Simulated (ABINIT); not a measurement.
# The band structure of AlN

AlN (space group P6₃/mmc, No. 194), with a = 3.312 Å and c = 4.188 Å. The plot shows bands taken from an LDA calculation by ABINIT (a plane-wave cutoff of 980 eV). Dots are the computed points. Zero is the top of the valence band.

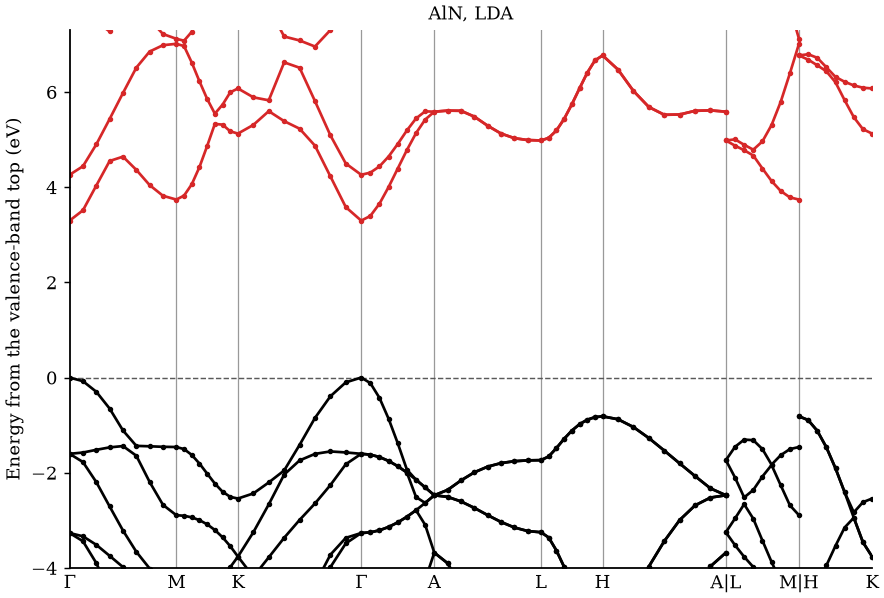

Both band edges lie at Γ on this path. The smallest gap on the path, 3.30 eV, is a vertical one to within 0.01 eV. Gaps from LDA tend to fall short of measured ones, often by a third or more. AlN normally takes another structure (P6₃mc).

Measured cost of this study's runs, whether or not they are used above (ABINIT, LDA, AlN, 4 atoms, cutoff 36 Ha), all on 4 MPI ranks of Arm Neoverse V1, shared host:

| run | k-mesh | wall time |
| --- | --- | --- |
| SCF | 6×6×6 | 11 s |
| bands | – | 17 s |

Each time is that of one step. Some steps read the files of earlier runs, which need not all be listed here.
